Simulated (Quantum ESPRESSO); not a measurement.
# NaNiO2: parallel and opposed starts, part 2 of 3

Wanted: the moments of NaNiO2 and the energy of each order that was tried.

Quantum ESPRESSO 7.5; PBEsol with U = 6 eV on Ni d (ortho-atomic projectors); plane waves with GBRV 1.5 PBEsol potentials, no spin-orbit coupling.

So far, absolute magnetization (μB): step 2 (start 1: ferro +) 1.51.

## Step 3: Run 2 (antiferro q=(1/2,1/2,0) +−)

The cell is doubled to 8 atoms to hold this order. The wavevector q is in fractions of the reciprocal vectors of the crystal's primitive cell, as the cells of these inputs are built from it; moments change sign between cells as cos(2π q·R).

File pw.in:

```
&CONTROL
  calculation = 'scf'
  prefix = 'pwscf'
  outdir = './tmp'
  pseudo_dir = './pseudo'
  disk_io = 'nowf'
/
&SYSTEM
  ibrav = 0
  nat = 8
  ntyp = 4
  ecutwfc = 40
  ecutrho = 280
  nbnd = 51
  occupations = 'smearing'
  smearing = 'fd'
  degauss = 0.00999582
  nspin = 2
  starting_magnetization(1) = 0
  starting_magnetization(2) = 0.1111
  starting_magnetization(3) = -0.1111
  starting_magnetization(4) = 0
/
&ELECTRONS
  conv_thr = 1.6d-08
  electron_maxstep = 150
  mixing_beta = 0.3
/
ATOMIC_SPECIES
Na     22.9898 na_pbesol_v1.5.uspp.F.UPF
Ni1    58.6934 ni_pbesol_v1.4.uspp.F.UPF
Ni2    58.6934 ni_pbesol_v1.4.uspp.F.UPF
O      15.9990 o_pbesol_v1.2.uspp.F.UPF
CELL_PARAMETERS bohr
  10.0722402443   -5.4046167164    0.0000000000
  10.0722402443    0.0000000000    0.0000000000
  -3.6994398490    0.0000000000    9.8946013358
ATOMIC_POSITIONS crystal
Na      0.0000000000    0.5000000000    0.5000000000
Na      0.5000000000    0.5000000000    0.5000000000
Ni1     0.0000000000    0.0000000000    0.0000000000
Ni2     0.5000000000    0.0000000000    0.0000000000
O       0.0000000000    0.2780000000    0.7950000000
O       0.5000000000    0.2780000000    0.7950000000
O       0.0000000000    0.7220000000    0.2050000000
O       0.5000000000    0.7220000000    0.2050000000
K_POINTS automatic
4 8 4 0 0 0
HUBBARD {ortho-atomic}
U Ni1-3d 6.0000
U Ni2-3d 6.0000
```

The run is started by

```console
$ OMP_NUM_THREADS=1 mpirun -n 4 pw.x -nk 4 -in pw.in > pw.out
```

What it wrote:

```text
[banner, memory and clock lines left out]
Program PWSCF v.7.5 starts

     Message from routine setup:
     using ibrav=0 with symmetry is DISCOURAGED, use correct ibrav instead

     bravais-lattice index     =            0
     lattice parameter (alat)  =      11.4307  a.u.
     unit-cell volume          =     538.6284 (a.u.)^3
     number of atoms/cell      =            8
     number of atomic types    =            4
     number of electrons       =        78.00
     number of Kohn-Sham states=           51
     kinetic-energy cutoff     =      40.0000  Ry
     charge density cutoff     =     280.0000  Ry
     scf convergence threshold =      1.6E-08
     mixing beta               =       0.3000
     number of iterations used =            8  plain     mixing
     Exchange-correlation= SLA  PW   PSX  PSC
                           (   1   4  10   8   0   0   0)
     Hubbard projectors: ortho-atomic
     Hubbard parameters of DFT+U (Dudarev formulation) in eV:
     U(Ni1-3d) =  6.0000
     U(Ni2-3d) =  6.0000

     Internal variables: lda_plus_u =T, lda_plus_u_kind = 0

     Internal variables: orbital_resolved =F, hub_pot_fix =F, apply_U = F

     celldm(1)=  11.430656  celldm(2)=   0.000000  celldm(3)=   0.000000
     celldm(4)=   0.000000  celldm(5)=   0.000000  celldm(6)=   0.000000

     crystal axes: (cart. coord. in units of alat)
               a(1) = (   0.881160  -0.472818   0.000000 )
               a(2) = (   0.881160   0.000000   0.000000 )
               a(3) = (  -0.323642   0.000000   0.865620 )

     reciprocal axes: (cart. coord. in units 2 pi/alat)
               b(1) = (  0.000000 -2.114980  0.000000 )
               b(2) = (  1.134867  2.114980  0.424310 )
               b(3) = ( -0.000000  0.000000  1.155242 )

     PseudoPot. # 1 for Na read from file:
     na_pbesol_v1.5.uspp.F.UPF
     Pseudo is Ultrasoft, Zval =  9.0

     PseudoPot. # 2 for Ni read from file:
     ni_pbesol_v1.4.uspp.F.UPF
     Pseudo is Ultrasoft + core correction, Zval = 18.0

     PseudoPot. # 3 for Ni read from file:
     ni_pbesol_v1.4.uspp.F.UPF
     Pseudo is Ultrasoft + core correction, Zval = 18.0

     PseudoPot. # 4 for O  read from file:
     o_pbesol_v1.2.uspp.F.UPF
     Pseudo is Ultrasoft + core correction, Zval =  6.0

     atomic species   valence    mass     pseudopotential
     Na                9.00    22.98980     Na( 1.00)
     Ni1              18.00    58.69340     Ni( 1.00)
     Ni2              18.00    58.69340     Ni( 1.00)
     O                 6.00    15.99900     O ( 1.00)

     Starting magnetic structure
     atomic species   magnetization
     Na              0.000
     Ni1             0.111
     Ni2            -0.111
     O               0.000

      4 Sym. Ops., with inversion, found

   Cartesian axes

     site n.     atom                  positions (alat units)
         1        Na     tau(   1) = (   0.2787592   0.0000000   0.4328098  )
         2        Na     tau(   2) = (   0.7193393  -0.2364089   0.4328098  )
         3        Ni1    tau(   3) = (   0.0000000   0.0000000   0.0000000  )
         4        Ni2    tau(   4) = (   0.4405801  -0.2364089   0.0000000  )
         5        O      tau(   5) = (  -0.0123328   0.0000000   0.6881677  )
         6        O      tau(   6) = (   0.4282473  -0.2364089   0.6881677  )
         7        O      tau(   7) = (   0.5698511   0.0000000   0.1774520  )
         8        O      tau(   8) = (   1.0104312  -0.2364089   0.1774520  )

     number of k points=    46  Fermi-Dirac smearing, width (Ry)=  0.0100
                       cart. coord. in units 2pi/alat
        k(    1) = (   0.0000000   0.0000000   0.0000000), wk =   0.0078125
        k(    2) = (   0.0000000   0.0000000   0.2888104), wk =   0.0156250
        k(    3) = (   0.0000000   0.0000000  -0.5776209), wk =   0.0078125
        k(    4) = (   0.1418584   0.2643725   0.0530387), wk =   0.0312500
        k(    5) = (   0.1418584   0.2643725   0.3418491), wk =   0.0312500
        [... 41 further k-points ...]

     Dense  grid:    42695 G-vectors     FFT dimensions: (  64,  54,  60)

     Smooth grid:    18387 G-vectors     FFT dimensions: (  48,  45,  45)

     Check: negative core charge=   -0.000009
     Generating pointlists ...
     new r_m :   0.1562 (alat units)  1.7858 (a.u.) for type    1
     new r_m :   0.1331 (alat units)  1.5212 (a.u.) for type    2
     new r_m :   0.1331 (alat units)  1.5212 (a.u.) for type    3
     new r_m :   0.1331 (alat units)  1.5212 (a.u.) for type    4

     Initial potential from superposition of free atoms

     starting charge      73.9871, renormalised to      78.0000

     STARTING HUBBARD OCCUPATIONS:

     =================== HUBBARD OCCUPATIONS ===================
     ------------------------ ATOM    3 ------------------------
     Tr[ns(  3)] (up, down, total) =   5.00000  3.00000  8.00000
     Atomic magnetic moment for atom   3 =   2.00000
     [... lines left out ...]
     ------------------------ ATOM    4 ------------------------
     Tr[ns(  4)] (up, down, total) =   3.00000  5.00000  8.00000
     Atomic magnetic moment for atom   4 =  -2.00000
     [... lines left out ...]
     Number of occupied Hubbard levels =   16.0000

     Atomic wfc used for Hubbard projectors are orthogonalized

     Starting wfcs are   52 randomized atomic wfcs

     Self-consistent Calculation

     iteration #  1     ecut=    40.00 Ry     beta= 0.30
     Davidson diagonalization with overlap
     ethr =  1.00E-02,  avg # of iterations =  5.7

     =================== HUBBARD OCCUPATIONS ===================
     ------------------------ ATOM    3 ------------------------
     Tr[ns(  3)] (up, down, total) =   4.59277  1.48049  6.07326
     Atomic magnetic moment for atom   3 =   3.11228
     [... lines left out ...]
     ------------------------ ATOM    4 ------------------------
     Tr[ns(  4)] (up, down, total) =   1.48102  4.59240  6.07342
     Atomic magnetic moment for atom   4 =  -3.11139
     [... lines left out ...]
     Number of occupied Hubbard levels =   12.1467

     total energy              =    -999.68094102 Ry
     estimated scf accuracy    <      21.26840287 Ry

     total magnetization       =    -0.00 Bohr mag/cell
     absolute magnetization    =     6.47 Bohr mag/cell

     iteration #  2     ecut=    40.00 Ry     beta= 0.30
     Davidson diagonalization with overlap
     ethr =  1.00E-02,  avg # of iterations =  3.0

     total energy              =   -1003.28683452 Ry
     estimated scf accuracy    <      13.60466840 Ry

     total magnetization       =    -0.00 Bohr mag/cell
     absolute magnetization    =     1.10 Bohr mag/cell

     [... further iterations left out ...]

     iteration # 21     ecut=    40.00 Ry     beta= 0.30
     Davidson diagonalization with overlap
     ethr =  5.77E-11,  avg # of iterations =  1.3

     total energy              =   -1005.15196993 Ry
     estimated scf accuracy    <       0.00000002 Ry

     total magnetization       =    -0.00 Bohr mag/cell
     absolute magnetization    =     3.30 Bohr mag/cell

     iteration # 22     ecut=    40.00 Ry     beta= 0.30
     Davidson diagonalization with overlap
     ethr =  3.12E-11,  avg # of iterations =  1.0

     Magnetic moment per site  (integrated on atomic sphere of radius R)
     atom   1 (R=0.156)  charge=  7.9741  magn=  0.0007
     atom   2 (R=0.156)  charge=  7.9741  magn= -0.0007
     atom   3 (R=0.133)  charge= 15.2716  magn=  1.1674
     atom   4 (R=0.133)  charge= 15.2716  magn= -1.1674
     atom   5 (R=0.133)  charge=  5.3051  magn=  0.1858
     atom   6 (R=0.133)  charge=  5.3051  magn= -0.1858
     atom   7 (R=0.133)  charge=  5.3051  magn=  0.1858
     atom   8 (R=0.133)  charge=  5.3051  magn= -0.1858

     End of self-consistent calculation

     =================== HUBBARD OCCUPATIONS ===================
     ------------------------ ATOM    3 ------------------------
     Tr[ns(  3)] (up, down, total) =   4.68639  3.48757  8.17396
     Atomic magnetic moment for atom   3 =   1.19882
     [... lines left out ...]
     ------------------------ ATOM    4 ------------------------
     Tr[ns(  4)] (up, down, total) =   3.48754  4.68641  8.17395
     Atomic magnetic moment for atom   4 =  -1.19887
     [... lines left out ...]
     Number of occupied Hubbard levels =   16.3479

     [... lines left out ...]
     the Fermi energy is     8.5483 ev

!    total energy              =   -1005.15197000 Ry
     estimated scf accuracy    <       0.00000001 Ry
     smearing contrib. (-TS)   =      -0.00630719 Ry
     internal energy E=F+TS    =   -1005.14566281 Ry

     The total energy is F=E-TS. E is the sum of the following terms:
     one-electron contribution =    -690.54718812 Ry
     hartree contribution      =     382.21486946 Ry
     xc contribution           =    -127.35647927 Ry
     ewald contribution        =    -569.73519448 Ry
     Hubbard energy            =       0.27832960 Ry

     total magnetization       =    -0.00 Bohr mag/cell
     absolute magnetization    =     3.30 Bohr mag/cell

     convergence has been achieved in  22 iterations
```

It took 2 min on 4 MPI ranks of Intel Xeon Platinum 8488C (Sapphire Rapids), shared host; peak memory 0.77 GiB.

Spin moment in the atom's sphere by atom:

```csv
atom,spin moment in the atom's sphere (μB)
Na1,0.00
Na2,0.00
Ni3,1.17
Ni4,-1.17
O5,0.19
O6,-0.19
O7,0.19
O8,-0.19
```

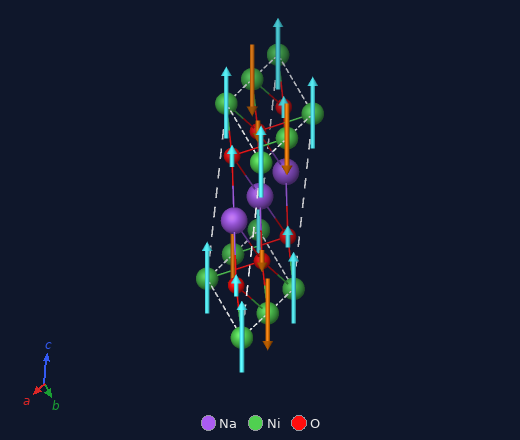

Spin moment in the atom's sphere as arrows, the longest 1.17 μB. Up and down stand for the sign. Arrows give size and sign along the axis of quantisation, drawn up and down the page. Each arrow also spans its atom, so small moments look longer than they are. The two directions have two colours. Bonds to atoms that aren't drawn are left out. Some periodic images of atoms are drawn too.

Read from the output:

* smearing term TS: 0.08581 eV
* magnetization: 0 μB
* absolute magnetization: 3.304 μB
* final state: antiferromagnetic

## Step 4: Start 3: antiferro q=(0,1/2,1/2) +−

The cell is doubled to 8 atoms to hold this order.

File pw.in:

```
&CONTROL
  calculation = 'scf'
  prefix = 'pwscf'
  outdir = './tmp'
  pseudo_dir = './pseudo'
  disk_io = 'nowf'
/
&SYSTEM
  ibrav = 0
  nat = 8
  ntyp = 4
  ecutwfc = 40
  ecutrho = 280
  nbnd = 51
  occupations = 'smearing'
  smearing = 'fd'
  degauss = 0.00999582
  nspin = 2
  starting_magnetization(1) = 0
  starting_magnetization(2) = 0.1111
  starting_magnetization(3) = -0.1111
  starting_magnetization(4) = 0
/
&ELECTRONS
  conv_thr = 1.6d-08
  electron_maxstep = 150
  mixing_beta = 0.3
/
ATOMIC_SPECIES
Na     22.9898 na_pbesol_v1.5.uspp.F.UPF
Ni1    58.6934 ni_pbesol_v1.4.uspp.F.UPF
Ni2    58.6934 ni_pbesol_v1.4.uspp.F.UPF
O      15.9990 o_pbesol_v1.2.uspp.F.UPF
CELL_PARAMETERS bohr
   5.0361201221   -2.7023083582    0.0000000000
  10.0722402443    5.4046167164    0.0000000000
   1.3366802731    2.7023083582    9.8946013358
ATOMIC_POSITIONS crystal
Na      0.5000000000    0.0000000000    0.5000000000
Na      0.5000000000    0.5000000000    0.5000000000
Ni1     0.0000000000    0.0000000000    0.0000000000
Ni2     0.0000000000    0.5000000000    0.0000000000
O       0.2780000000    0.7415000000    0.7950000000
O       0.2780000000    0.2415000000    0.7950000000
O       0.7220000000    0.2585000000    0.2050000000
O       0.7220000000    0.7585000000    0.2050000000
K_POINTS automatic
8 4 4 0 0 0
HUBBARD {ortho-atomic}
U Ni1-3d 6.0000
U Ni2-3d 6.0000
```

What it wrote:

```text
     [... lines left out ...]
Program PWSCF v.7.5 starts
     [... lines left out ...]
     number of atoms/cell      =            8
     [... lines left out ...]
     number of electrons       =        78.00
     number of Kohn-Sham states=           51
     kinetic-energy cutoff     =      40.0000  Ry
     charge density cutoff     =     280.0000  Ry
     scf convergence threshold =      1.6E-08
     [... lines left out ...]
      2 Sym. Ops., with inversion, found
     [... lines left out ...]
     number of k points=    68  Fermi-Dirac smearing, width (Ry)=  0.0100
     [... lines left out ...]
     iteration # 22     ecut=    40.00 Ry     beta= 0.30
     [... lines left out ...]
     Magnetic moment per site  (integrated on atomic sphere of radius R)
     atom   1 (R=0.312)  charge=  7.9742  magn= -0.0008
     atom   2 (R=0.312)  charge=  7.9742  magn=  0.0008
     atom   3 (R=0.266)  charge= 15.2707  magn=  1.1352
     atom   4 (R=0.266)  charge= 15.2708  magn= -1.1355
     atom   5 (R=0.266)  charge=  5.3045  magn= -0.0496
     atom   6 (R=0.266)  charge=  5.3046  magn=  0.0497
     atom   7 (R=0.266)  charge=  5.3045  magn= -0.0496
     atom   8 (R=0.266)  charge=  5.3046  magn=  0.0497
     [... lines left out ...]
     Tr[ns(  3)] (up, down, total) =   4.67151  3.50413  8.17564
     [... lines left out ...]
     Tr[ns(  4)] (up, down, total) =   3.50399  4.67167  8.17565
     [... lines left out ...]
     the Fermi energy is     8.5600 ev
!    total energy              =   -1005.15031265 Ry
     estimated scf accuracy    <       0.00000002 Ry
     smearing contrib. (-TS)   =      -0.00635731 Ry
     [... lines left out ...]
     total magnetization       =    -0.00 Bohr mag/cell
     absolute magnetization    =     2.87 Bohr mag/cell
     convergence has been achieved in  22 iterations
```

Elapsed: 1.9 min, on 4 MPI ranks; peak memory 0.78 GiB; 7.7 min of CPU time.

Spin moment in the atom's sphere by atom:

```csv
atom,spin moment in the atom's sphere (μB)
Na1,0.00
Na2,0.00
Ni3,1.14
Ni4,-1.14
O5,-0.05
O6,0.05
O7,-0.05
O8,0.05
```

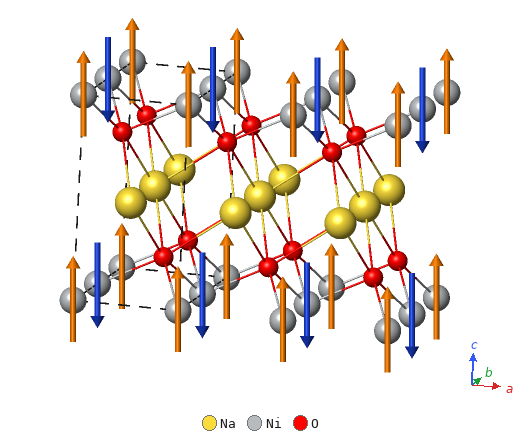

Spin moment in the atom's sphere as arrows, the longest 1.14 μB. Up and down stand for the sign. Arrows give size and sign along the axis of quantisation, drawn up and down the page. The two directions have two colours. Bonds to atoms that aren't drawn are left out. 3×1×1 cells are drawn. Some periodic images of atoms are drawn too.

Numbers from this step:

```yaml
smearing_term_ts: 0.08650 eV
magnetization: 0 μB
absolute_magnetization: 2.872 μB
final_state: antiferromagnetic
```

[end of part 2 of 3]

[Logs and program files are shortened in this print: banners, set-up blocks, solver, clock and traceback lines can be left out without a mark of their own.]

[Logs are printed without paths, hosts, clocks, repeated set-up lines and the standing remarks that a program may print on its own settings, such as how far it seeks lower states.]

[Hosts, paths, dates, database ids (printed as entryN), source tags and the programs' standing remarks are cut or masked in the printed files.]

[Where a cell is said to come from a database of computed structures, the database is the Materials Project.]
